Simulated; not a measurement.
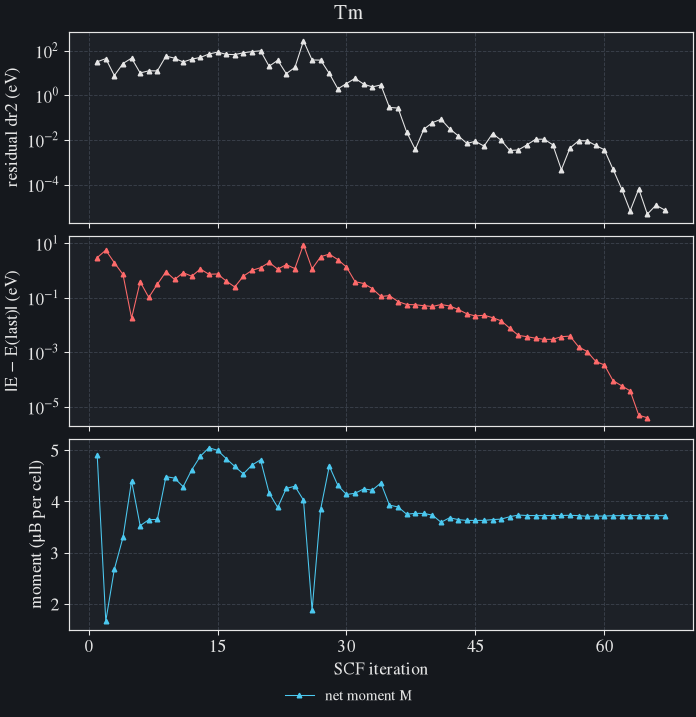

The plot shows the SCF iterations of a calculation: density residual dr2, distance of the Harris–Foulkes energy from its last value, magnetic moments. Energy differences below 3 × 10⁻⁶ eV aren't drawn. dr2 is the charge part; the magnetisation has a residual of its own.

- system: Tm (P6_3/mmc, 2 atoms in the cell)
- method: DFT, r2SCAN, PAW, plane waves, scalar-relativistic; cutoff 500 eV, 9×9×5 k-mesh, Fermi–Dirac smearing of 0.1 eV, collinear spins
Setting under test: whole orbital fillings typed (Tm1 7 up 5 down, Tm2 7 up 5 down), symmetry off, no search for lower states.

Was self-consistency reached?

Answer. It did not finish: the time limit cut it off after 67 iterations. The residual spikes early on, up to about 280 at step 25. It then comes down slowly and unevenly, and has reached only 7 × 10⁻⁶ when the run stops. The program keeps the magnetisation out of the quasi-Newton mixer until iteration 24 and then restarts the mixer with it.

What is the residual at the start and at the end?

Answer. It starts near 30 and ends near 7 × 10⁻⁶ eV.

What happens to the magnetisation?

Answer. The net moment goes from 4.9 to 3.7 μB per cell, with excursions between 1.7 and 5.0 on the way, though in an unconverged run this needn't be final.

Time and hardware: the run behind this (2 atoms in its input) was stopped at its time limit after 15 min of wall time on 2 threads of Intel Xeon at 2.5 GHz (Skylake/Cascade Lake), with a peak memory of 0.97 GiB. Command: `dft run input.yaml --threads 2 --pin off --max-ram 5120MiB --backend cpu --events-out ev --progress --plain --runs-dir out`. The host was shared, and the program was a development build.
